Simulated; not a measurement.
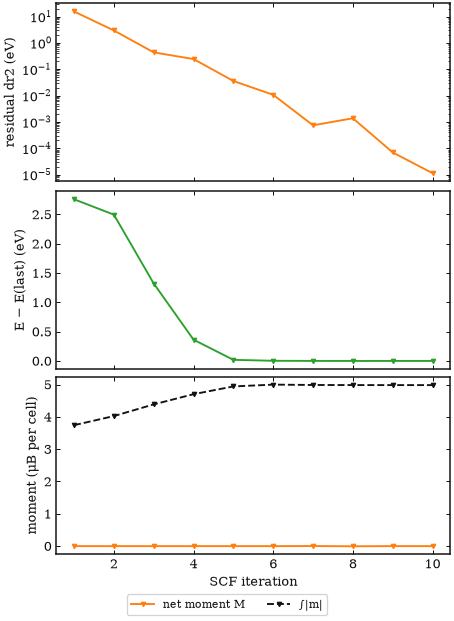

Figure. SCF iterations of a calculation: density residual dr2, Harris–Foulkes energy less its last value, magnetic moments. The run: CoO (P3m1, 4 atoms in the cell), by DFT PBEsol, scalar-relativistic, plane waves, PAW; cutoff 420 eV, 24×24×12 k-mesh, Gaussian smearing of 0.1 eV, collinear spins. dr2 is the charge part; the magnetisation has a residual of its own.

It did not finish: the time limit cut it off after 10 iterations. The residual is still falling at the last step (down to 1.1 × 10⁻⁵). The residual starts near 20 and ends near 10⁻⁵ eV. The net moment stays near 0.00 μB per cell, though in an unconverged run this needn't be final.

Cost: the PBEsol single point behind this was stopped at its time limit after 3.6 min of wall time on one thread of Intel Xeon Platinum 8259CL (Skylake/Cascade Lake). Shared host; development build.
